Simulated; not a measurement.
# AlP (F-43m) under uniaxial strain along [110], part 2 of 3

Aim: how do the optical modes of AlP (F-43m) shift and split under this strain?

DFT PBE, scalar-relativistic, plane waves, PAW; PAW set soft_1.

So far. Step 3 (Tight relaxation): The forces vanish by symmetry and the pressure is 0.006 GPa, within the tolerances set. The cell now holds 20.88 Å³/atom.

The database entry behind the starting cell differs from later determinations by our own check (0.1 to 0.3 % short, probably kX units), so it need not match the best structure at ambient conditions.

**4. Zone-centre response at rest**

The modes at rest are the reference of the series, and the response to a field gives the dielectric tensor and the Born charges.

The input, input.yaml:

```yaml
crystal:
  lattice:
    - [0.0, 2.7535785374, 2.7535785374]
    - [2.7535785374, 0.0, 2.7535785374]
    - [2.7535785374, 2.7535785374, 0.0]
  atoms:
    - { symbol: Al, position: [0.0, 0.0, 0.0] }
    - { symbol: P, position: [0.75, 0.75, 0.75] }
kpoints:
  mp_grid: { grid: [12, 12, 12] }
hamiltonian:
  xc: pbe
  pseudopotentials: { kind: paw, paw: { folder: soft_1 } }
scf:
  occupations: { method: fixed }
output:
  eigenvalues: true
phonons:
  method: dfpt
  dielectric: true
  rigid_motions: translations
```

Launch:

```console
$ dft run input.yaml --threads 4 --pin off --max-ram 10240MiB --backend cpu --events-out ev --progress --plain --runs-dir out
```

Numbers of over 12 decimals in the logs are rounded to 6 here.

The program printed:

```text
[...]
Crystal: 2 atoms, lattice volume = 41.756 Å³
Basis set: ecut = 420 eV, 869 PW (Γ), exchange–correlation on 54×54×54 points (8 copies of the dense FFT grid, shifted against one another)
Bands: 8, of which v1, the nominal top of the filled ones, is band 4 counted from 1 (3 counted from 0)
Symmetry: 24 space group operations
k-points: 280 of 1728 (irreducible under 4 space group operations, time reversal used)
[...]
SCF iter   1: F=—  HF=-1294.710626 eV  |F-HF|=—  |Δ(HF+E_count)|=         —  Δρ=4.35e-2  dr2=1.04e0  ethr=3.10e-3  ⟨swp⟩=5.4  Hψ=16572  notcnv=0  defer=529
[...]
SCF iter   8: F=-1294.445861 eV  HF=-1294.445861 eV  |F-HF|=2.27e-13  |Δ(HF+E_count)|=  9.50e-11  Δρ=1.62e-7  dr2=7.35e-12  ethr=1.25e-12  ⟨swp⟩=10.5  Hψ=18977  notcnv=0
SCF 1 converged in 8 iterations: F = -1294.445861 eV  dr2 = 7.35e-12
[...]
NSCF: frozen V_eff on 1 k-points
DFPT response loops at Γ: preconditioner auto → none (the input reference at scf.mixing.eps_inf says where Resta's filter doesn't serve); β = 0.50; Broyden in place of MSR1
── the response to a field inside a basis, on 12×12×12 k-points: an SCF that follows is theirs, and a resumed run solves both again ──
Bands: 5, of which v1, the nominal top of the filled ones, is band 4 counted from 1 (3 counted from 0)
k-points: 182 of 1728 (irreducible under 6 space group operations, time reversal used)
[...]
Eigensolver: Dense (182 Hₖ)
SCF iter   1: F=—  HF=-1294.445346 eV  |F-HF|=—  |Δ(HF+E_count)|=         —  Δρ=2.12e-5  dr2=4.49e-8  ethr=1.00e-1
[...]
SCF iter   2: F=-1294.445347 eV  HF=-1294.445346 eV  |F-HF|=1.01e-7  |Δ(HF+E_count)|=   2.91e-7  Δρ=1.09e-5  dr2=1.17e-8  ethr=5.61e-10
SCF 1 converged in 2 iterations: F = -1294.445347 eV  dr2 = 1.17e-8
[...]
SCF converged after 8 iterations
Free energy (F): -1294.445861 eV
[...]
Internal energy: -1294.445861 eV  (E = F + TS)
E sigma→0 (E₀):  -1294.445861 eV
Fermi energy:    4.786908 eV
[...]
--- Band table (eV; the first three rows and the last of 280) ---
[...]
--- Phonons (Γ-DFPT): 2 representative perturbations + reference, on 280 of 1728 k-points (Σ response iterations 6) ---
  k mesh reduced under 4 symmetry operations, with k and −k counted as one. Each operation leaves every solved perturbation unchanged. A smaller set is not considered because the run solves the response to a homogeneous field
  ASR residual: 3.167e-5 → 0.000e0 eV/Å²; symmetrization residual: 5.355e-7 eV/Å²
  ASR residual per site (eV/Å²): 1.56e-5 3.17e-5
  Γ frequencies (cm⁻¹): 0.00 0.00 0.00 426.46 426.46 426.46
  ε∞ (high-frequency dielectric tensor):
        8.119307     0.000000     0.000000
        0.000000     8.119307     0.000000
        0.000000     0.000000     8.119307
  ε⁰ (static dielectric tensor: ions relaxed, cell fixed):
       10.383145     0.000000     0.000000
        0.000000    10.383145    -0.000000
        0.000000    -0.000000    10.383145
  ε⁰ − ε∞ (ionic part):
        2.263838     0.000000    -0.000000
        0.000000     2.263838    -0.000000
       -0.000000    -0.000000     2.263838
  softest optical mode at Γ: 426.46 cm⁻¹; the repairs (sum rule, projections) moved no ω² at Γ by more than (0.56 cm⁻¹)²
  Born effective charges Z* (e; rows j = field, columns β = displacement):
    site 0:
         2.24459    0.00000   -0.00000
         0.00000    2.24459    0.00000
        -0.00000    0.00000    2.24459
    site 1:
        -2.24459   -0.00000    0.00000
        -0.00000   -2.24459   -0.00000
         0.00000   -0.00000   -2.24459
  Z* charge neutrality: 1.763e-5 e pre-enforcement
  solved inside a basis spanned on kpoints, on 12×12×12 k-points, its susceptibility summed on 16×16×16: ε∞ is read to err by 2.2e-2, Z* by 7.2e-3 e (field_mesh: kpoints solves on kpoints); Z* is corrected for what the basis lacks
  optical modes at Γ without the LO–TO term, one row a degenerate level:
      ω (cm⁻¹)  modes    IR ((D/Å)²/amu)
        426.46      3            24.1819
  optical modes at Γ + LO–TO along q̂ = [1.0000, 0.0000, 0.0000]:
      ω (cm⁻¹)  modes    IR ((D/Å)²/amu)
        426.46      2            16.1213
        482.26      1             8.0606
  optical modes at Γ + LO–TO along q̂ = [0.0000, 1.0000, 0.0000]:
      ω (cm⁻¹)  modes    IR ((D/Å)²/amu)
        426.46      2            16.1213
        482.26      1             8.0606
  optical modes at Γ + LO–TO along q̂ = [0.0000, 0.0000, 1.0000]:
      ω (cm⁻¹)  modes    IR ((D/Å)²/amu)
        426.46      2            16.1213
        482.26      1             8.0606
```

Elapsed: 14 s, on 4 threads of Arm Neoverse V2, shared host; peak memory 0.58 GiB; 50 s of CPU time.

Numbers from this step:

```yaml
sum_rule_residual_before_enforcement: 3.17e-5 eV/Å²
miss_of_the_charge_sum_rule: 1.76e-5 e
estimated_error_of_the_dielectric_tensor: 0.02183
estimated_error_of_the_born_charges: 0.007236 e
point_group: -43m
highest_optical_mode_at_the_zone_centre_no_lo_to_term: 426.5 cm⁻¹
lowest_optical_zone_centre_mode: 426.5 cm⁻¹
mean_high_frequency_dielectric_constant: 8.119
largest_born_charge_third_of_the_trace: 2.245 e
mean_static_dielectric_constant: 10.38
top_of_the_zone_centre_spectrum_with_the_field: 482.3 cm⁻¹
```

Without the LO-TO term. Patterns of degenerate modes are one choice out of their space. Modes at Γ, with each element's share of the kinetic energy:

```tsv
mode	frequency (cm⁻¹)	symmetry	Al %	P %
1	0.0	acoustic	47	53
2	0.0	acoustic	47	53
3	0.0	acoustic	47	53
4	426.5	T2	53	47
5	426.5	T2	53	47
6	426.5	T2	53	47
```

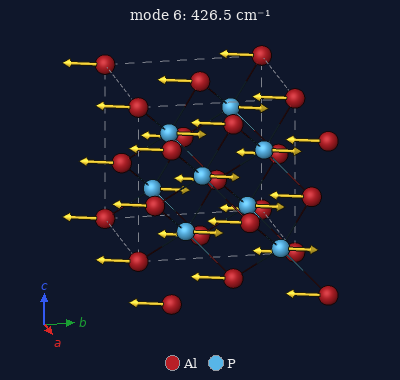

Displacement patterns of mode 6 at Γ; arrows are exaggerated. Bonds to atoms that aren't drawn are left out. 2×1×1 conventional cells are drawn. Some periodic images of atoms are drawn too.

Optical modes at the zone centre, without and with the macroscopic field of the longitudinal modes; each column is sorted by frequency, so a row need not hold one and the same mode. Modes with and without the field, by row:

```tsv
rank among optical modes	no field (cm⁻¹)	q along (1, 0, 0) (cm⁻¹)
1	426.5	426.5
2	426.5	426.5
3	426.5	482.3
```

Born charge (rows field, columns displacement) (e), principal values of the symmetric part by kind of site:

```tsv
atom	atoms with these values	low	middle	high	mean
Al1	1	2.24	2.24	2.24	2.24
P2	1	-2.24	-2.24	-2.24	-2.24
```

In full for P2:

```
-2.24  0.00  0.00
 0.00 -2.24  0.00
 0.00  0.00 -2.24
```

High-frequency dielectric tensor:

```
8.12 0.00 0.00
0.00 8.12 0.00
0.00 0.00 8.12
```

Static dielectric tensor (ions relaxed, fixed cell):

```
10.38  0.00  0.00
 0.00 10.38  0.00
 0.00  0.00 10.38
```

Transverse modes. Lines of the infrared spectrum (strongest = 100):

```tsv
position (cm⁻¹)	label	relative intensity
426	T2	100
```

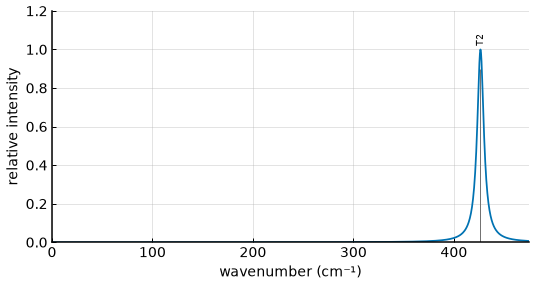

The infrared spectrum, broadened with Lorentzians of width 8 cm⁻¹; bars mark the lines.

Before it was imposed, the acoustic sum rule was missed by 3.2e-5 eV/Å² and the charge sum rule by 1.8e-5 e. Small misses are needed for a sound result but don't prove that mesh and cutoff are converged. The lowest optical mode is real, 426 cm⁻¹.

**5. Relaxation of a member: uniaxial strain of +4 % along [110]**

The cell takes a uniaxial strain of +4 % along [110]. The strained length and the angles are held, while the rest of the cell and the atoms relax.

input.yaml, the sections that differ from step 4:

```yaml
crystal:
  lattice:
    - [0.0557829014, 2.8079387775, 2.7130575018]
    - [2.8079387775, 0.0557829014, 2.7130575018]
    - [2.863721679, 2.863721679, 0.0]
  atoms:
    - { symbol: Al, position: [-0.00215451, -0.00215451, 0.00215451] }
    - { symbol: P, position: [0.75215451, 0.75215451, 0.74784549] }
  conventional_axes: [[0, 0, 1], [1, -1, 0], [1, 1, -1]]
output:
  forces: true
  stress: true
  eigenvalues: true
relax:
  adjacent_minimum: "off"
  f_tol: 0.001
  max_steps: 60
  cell: { stress_tol: 0.01, fix: [a, angles] }
# kpoints, hamiltonian, scf: as in step 4
# phonons: removed
```

The program printed:

```text
[...]
Crystal: 2 atoms, lattice volume = 42.765 Å³
Basis set: ecut = 420 eV, 857 PW (Γ), exchange–correlation on 54×54×60 points (8 copies of the dense FFT grid, shifted against one another)
Bands: 8, of which v1, the nominal top of the filled ones, is band 4 counted from 1 (3 counted from 0)
Symmetry: 4 space group operations
[...]
k-points: 280 of 1728 (time reversal used)
[...]
--- Band table (eV; the first three rows and the last of 280) ---
[...]
--- Relaxed structure (3 steps of the walk, 3 accepted, 1 SCFs on fresh bases) ---
[...]
cell:  # Å, volume = 42.5371 Å³
    - [0.055931, 2.807790, 2.698863]
    - [2.807790, 0.055931, 2.698863]
    - [2.863722, 2.863722, 5.277691085703322e-11]
  atoms:
    - { symbol: Al, position: [-0.00283914, -0.00283914, 0.00283914] }
    - { symbol: P, position: [0.752839, 0.752839, 0.747161] }
[key lines of the parts left out:]
SCF converged after 5 iterations
Free energy (F): -1294.421685 eV
Fermi energy:    4.724845 eV
P = ⅓ Tr σ = -1.5244 GPa (-15.244 kbar)
```

Run time: 10 s. Hardware: 4 threads; peak memory 0.47 GiB; 39 s of CPU time.

The steps of the relaxation:

```tsv
step	energy less that of the first step (eV)	largest force component (eV/Å)	pressure (GPa)	volume (Å³)
1	0.0000	0.0599	-1.89	42.77
2	-0.0006	0.0183	-1.58	42.58
3	-0.0006	0.0010	-1.52	42.54
4*	-0.0006	0.0010	-1.52	42.54
```

Relaxation steps marked * repeat the geometry before them on a plane-wave basis chosen anew for their cell, so energy and pressure can jump there.

The run keeps the 4 symmetry operations that it works with, so distortions that break them were not tested.

```tsv
conventional cell, symmetrised	before	after	change
a (Å)	3.892	3.892	-0.0 %
b (Å)	4.050	4.050	+0.0 %
c (Å)	5.426	5.398	-0.5 %
volume (Å³/atom)	21.38	21.27	-0.5 %
```

The relaxed structure:

```cif
data_structure
_symmetry_space_group_name_H-M 'P 1'
_symmetry_Int_Tables_number 1
_cell_length_a 3.8950
_cell_length_b 3.8950
_cell_length_c 4.0499
_cell_angle_alpha 58.675
_cell_angle_beta 58.675
_cell_angle_gamma 59.945
_cell_volume 42.54
loop_
_atom_site_label
_atom_site_type_symbol
_atom_site_fract_x
_atom_site_fract_y
_atom_site_fract_z
_atom_site_occupancy
Al1 Al 0.99716 0.99716 0.00284 1
P2 P 0.75284 0.75284 0.74716 1
```

Numbers from this step:

```
pressure          : -1.524 GPa
gap on the k-mesh : 1.345 eV
volume per atom   : 21.27 Å³
```

The largest force component left is 1.00 meV/Å.

**6. Zone-centre modes of the member: uniaxial strain of +4 % along [110]**

The zone-centre modes follow for uniaxial strain of +4 % along [110].

input.yaml, the sections that differ from step 5:

```yaml
crystal:
  lattice:
    - [0.0559314865, 2.8077901924, 2.6988631995]
    - [2.8077901924, 0.0559314865, 2.6988631995]
    - [2.863721679, 2.863721679, 1.0e-10]
  atoms:
    - { symbol: Al, position: [-0.0028391423, -0.0028391423, 0.0028391423] }
    - { symbol: P, position: [0.7528391423, 0.7528391423, 0.7471608577] }
output:
  eigenvalues: true
phonons:
  method: dfpt
# kpoints, hamiltonian, scf: as in step 5
# relax: removed
```

The program printed:

```text
zone centre: on kpoints.mp_grid the ground state, and the responses unless they are solved on pairs of k-points, stand on 476 of the mesh's 1728 k-points, reduced under 2 symmetry operations, with k and −k counted as one. Each operation leaves every solved displacement unchanged or reverses it
[...]
Crystal: 2 atoms, lattice volume = 42.537 Å³
Basis set: ecut = 420 eV, 841 PW (Γ), exchange–correlation on 60×60×60 points (8 copies of the dense FFT grid, shifted against one another)
Bands: 8, of which v1, the nominal top of the filled ones, is band 4 counted from 1 (3 counted from 0)
Symmetry: 4 space group operations
k-points: 476 of 1728 (irreducible under 2 space group operations, time reversal used)
[...]
SCF iter   1: F=—  HF=-1294.681937 eV  |F-HF|=—  |Δ(HF+E_count)|=         —  Δρ=4.26e-2  dr2=1.03e0  ethr=3.10e-3  ⟨swp⟩=5.3  Hψ=28110  notcnv=0  defer=940
[...]
SCF iter   8: F=-1294.421685 eV  HF=-1294.421685 eV  |F-HF|=2.57e-11  |Δ(HF+E_count)|=   2.29e-9  Δρ=3.61e-7  dr2=6.15e-11  ethr=1.25e-12  ⟨swp⟩=8.3  Hψ=33279  notcnv=0
SCF 1 converged in 8 iterations: F = -1294.421685 eV  dr2 = 6.15e-11
[...]
SCF converged after 8 iterations
Free energy (F): -1294.421685 eV
[...]
Internal energy: -1294.421685 eV  (E = F + TS)
E sigma→0 (E₀):  -1294.421685 eV
Fermi energy:    4.724840 eV
[...]
--- Band table (eV; the first three rows and the last of 476) ---
[...]
ASR residual: 1.175e-4 → 0.000e0 eV/Å²; symmetrization residual: 1.004e-6 eV/Å²
  ASR residual per site (eV/Å²): 2.36e-5 1.18e-4
  Γ frequencies (cm⁻¹): 0.00 0.00 0.00 407.88 413.60 424.93
  non-analytic LO–TO correction: not included (Born effective charges unavailable; polar crystals: no LO–TO splitting at Γ)
```

Run time: 14 s. Hardware: 4 threads; peak memory 0.71 GiB.

Numbers from this step:

```
sum-rule residual before enforcement                    : 1.18e-4 eV/Å²
point group                                             : mm2
highest optical mode at the zone centre (no LO-TO term) : 424.9 cm⁻¹
lowest optical zone-centre mode                         : 407.9 cm⁻¹
```

Without the LO-TO term. Patterns of degenerate modes are one choice out of their space. Modes at Γ, with each element's share of the kinetic energy:

```tsv
mode	frequency (cm⁻¹)	symmetry	Al %	P %
1	0.0	acoustic	47	53
2	0.0	acoustic	47	53
3	0.0	acoustic	47	53
4	407.9	B2	53	47
5	413.6	A1	53	47
6	424.9	B1	53	47
```

Without the LO-TO term the lowest optical mode is real, 408 cm⁻¹, and the highest lies at 424.9 cm⁻¹.

**7. A member of the series: uniaxial strain of -4 % along [110]**

The cell takes a uniaxial strain of -4 % along [110]. The strained length and the angles are held, while the rest of the cell and the atoms relax.

input.yaml, the sections that differ from step 6:

```yaml
crystal:
  lattice:
    - [-0.0563229986, 2.6997583944, 2.7917438664]
    - [2.6997583944, -0.0563229986, 2.7917438664]
    - [2.6434353958, 2.6434353958, 0.0]
  atoms:
    - { symbol: Al, position: [0.0022587518, 0.0022587518, -0.0022587518] }
    - { symbol: P, position: [0.7477412482, 0.7477412482, 0.7522587518] }
  conventional_axes: [[0, 0, 1], [1, -1, 0], [1, 1, -1]]
output:
  forces: true
  stress: true
  eigenvalues: true
relax:
  adjacent_minimum: "off"
  f_tol: 0.001
  max_steps: 60
  cell: { stress_tol: 0.01, fix: [a, angles] }
# kpoints, hamiltonian, scf: as in step 6
# phonons: removed
```

The program printed:

```text
[...]
Crystal: 2 atoms, lattice volume = 40.679 Å³
Basis set: ecut = 420 eV, 809 PW (Γ), exchange–correlation on 54×54×50 points (8 copies of the dense FFT grid, shifted against one another)
Bands: 8, of which v1, the nominal top of the filled ones, is band 4 counted from 1 (3 counted from 0)
Symmetry: 4 space group operations
[...]
k-points: 280 of 1728 (time reversal used)
[...]
--- Band table (eV; the first three rows and the last of 280) ---
[...]
--- Relaxed structure (3 steps of the walk, 3 accepted, 1 SCFs on fresh bases) ---
[...]
cell:  # Å, volume = 40.8694 Å³
    - [-0.056815, 2.700251, 2.803837]
    - [2.700251, -0.056815, 2.803837]
    - [2.643435, 2.643435, 0.0]
  atoms:
    - { symbol: Al, position: [0.00303671, 0.00303671, -0.00303671] }
    - { symbol: P, position: [0.746963, 0.746963, 0.753037] }
[key lines of the parts left out:]
SCF converged after 5 iterations
Free energy (F): -1294.418232 eV
Fermi energy:    5.260660 eV
P = ⅓ Tr σ = 1.7875 GPa (17.875 kbar)
```

Wall time 9.6 s (4 threads); peak memory 0.46 GiB.

[end of part 2 of 3]

[Logs are printed without paths, hosts, clocks, repeated set-up lines and the standing remarks that a program may print on its own settings, such as how far it seeks lower states.]

[Hosts, paths, dates, database ids (printed as entryN), source tags and the programs' standing remarks are cut or masked in the printed files.]
